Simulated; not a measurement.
# Atoms in NaCl

NaCl (space group Cmme, No. 67), with a = 6.904 Å, b = 13.989 Å and c = 3.629 Å. Cell and atoms were relaxed with PBEsol.

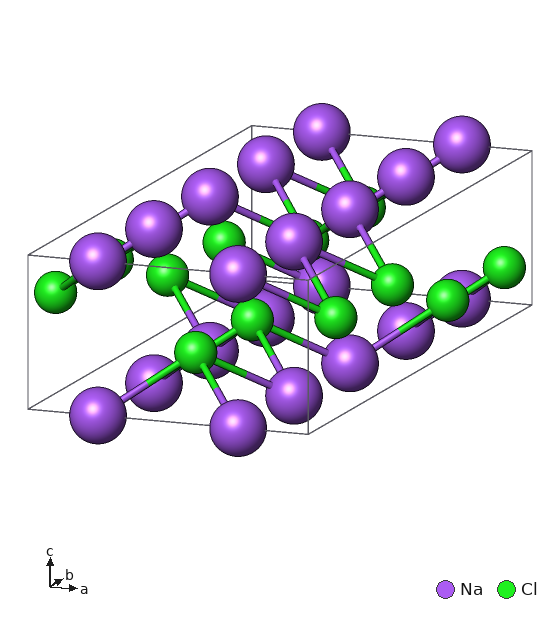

An atom on a face belongs half to this cell, one on an edge a quarter and one at a corner an eighth, since the neighbouring cells share it. That gives:

```
element       place  drawn  share of each  atoms
     Na  on an edge      8            1/4      2
     Na   on a face     12            1/2      6
     Cl   on a face      8            1/2      4
     Cl      inside      4              1      4
```

So the cell holds 8 Na and 8 Cl, which is eight formula units of NaCl.

Its volume is 350.51 Å³ and the atoms in it weigh 467.52 u, so the density is 467.52 × 1.6605 / 350.51 = 2.21 g/cm³.

This is not the usual form of NaCl, which has the space group Fm3̄m.

Cost of the run (cell relaxation, PBEsol, NaCl, 8 atoms, k-mesh 8×4×4, cutoff 420 eV): 23 s of wall time on 4 threads of Arm Neoverse V1, shared host.
